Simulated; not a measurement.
# How volume shifts the phonons of ZrOs

ZrOs (space group Pm3̄m, No. 221); a = 3.247 Å. Phonons computed with PBEsol in the unnamed code at this volume V and at 0.97 and 1.03 V.

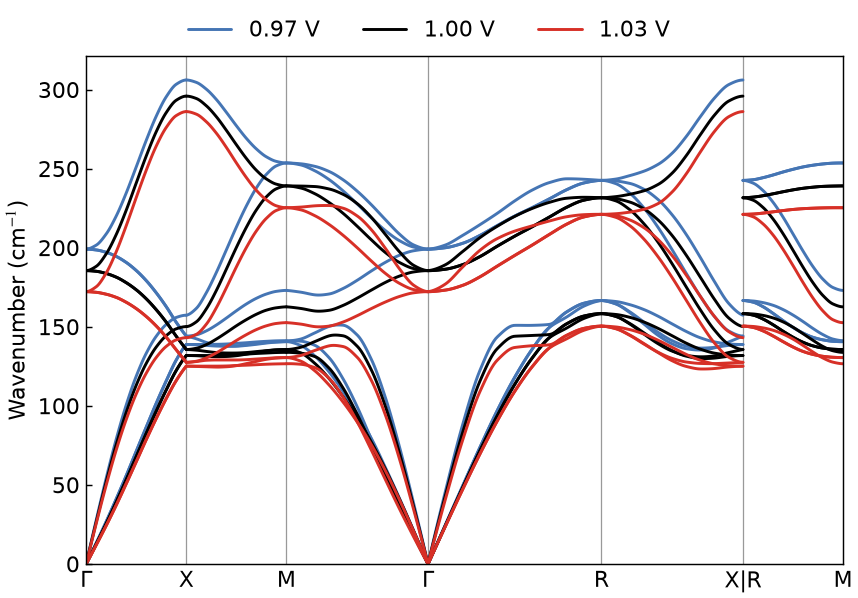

From 97 to 103 % of the volume the highest frequency goes from 306 cm⁻¹ to 286 cm⁻¹. Every branch softens as the crystal expands.

Wall times in the study that this comes from, which may hold more runs than are used here (unnamed code, PBEsol, ZrOs, 2 atoms, cutoff 420 eV), all on 4 threads of Arm Neoverse N1, shared host:

| run | k-mesh | q-mesh | runs | wall time |
| --- | --- | --- | --- | --- |
| SCF | 6×6×6 | – | 1 | 1.4 s |
| cell relaxation | 14×14×14 | – | 1 | 10 s |
| cell relaxation | 16×16×16 | – | 1 | 9.4 s |
| DFPT phonons | 16×16×16 | – | 1 | 32 s |
| DFPT phonons | 16×16×16 | 4×4×4 | 3 | 15 to 17 min each |
| SCF | 16×16×16 | – | 2 | 2.4 s each |
